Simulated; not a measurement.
# GaCuSe₂: electron bands

GaCuSe₂ (space group I4̄2d, No. 122); a = 5.509 Å and c = 10.957 Å. The bands below were computed with LDA and spin–orbit coupling (a plane-wave cutoff of 420 eV and 8 × 8 × 8 k-points). Zero is the top of the valence band.

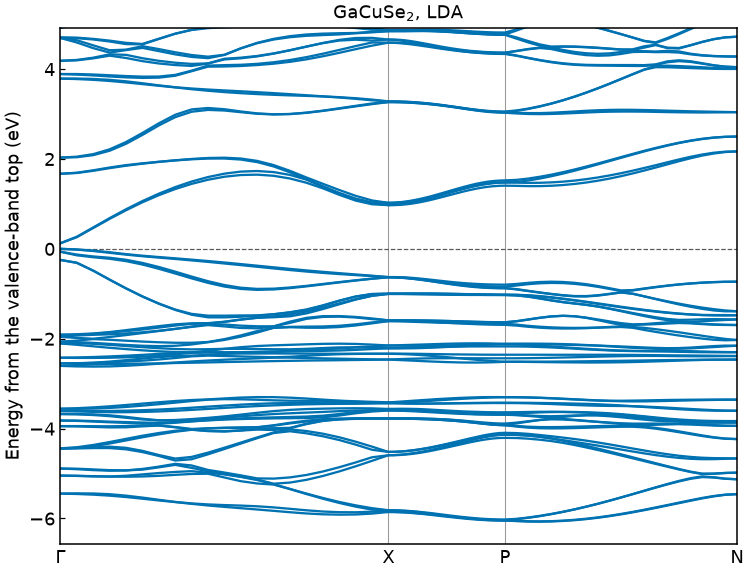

Both band edges lie at Γ on this path. The smallest gap on the path, 0.12 eV, is a vertical one to within 0.01 eV. Gaps from LDA tend to fall short of measured ones, often by a third or more.

| point | highest filled (eV) | lowest empty (eV) | difference (eV) |
| --- | --- | --- | --- |
| Γ | 0.00 | 0.12 | 0.12 |
| X | −0.63 | 0.97 | 1.60 |
| P | −0.80 | 1.41 | 2.20 |
| N | −0.73 | 2.17 | 2.90 |

The run (SCF and bands, LDA, spin-orbit, GaCuSe2, 8 atoms, k-mesh 8×8×8, cutoff 420 eV) took 6.3 min on 4 threads of Arm Neoverse V2, shared host.
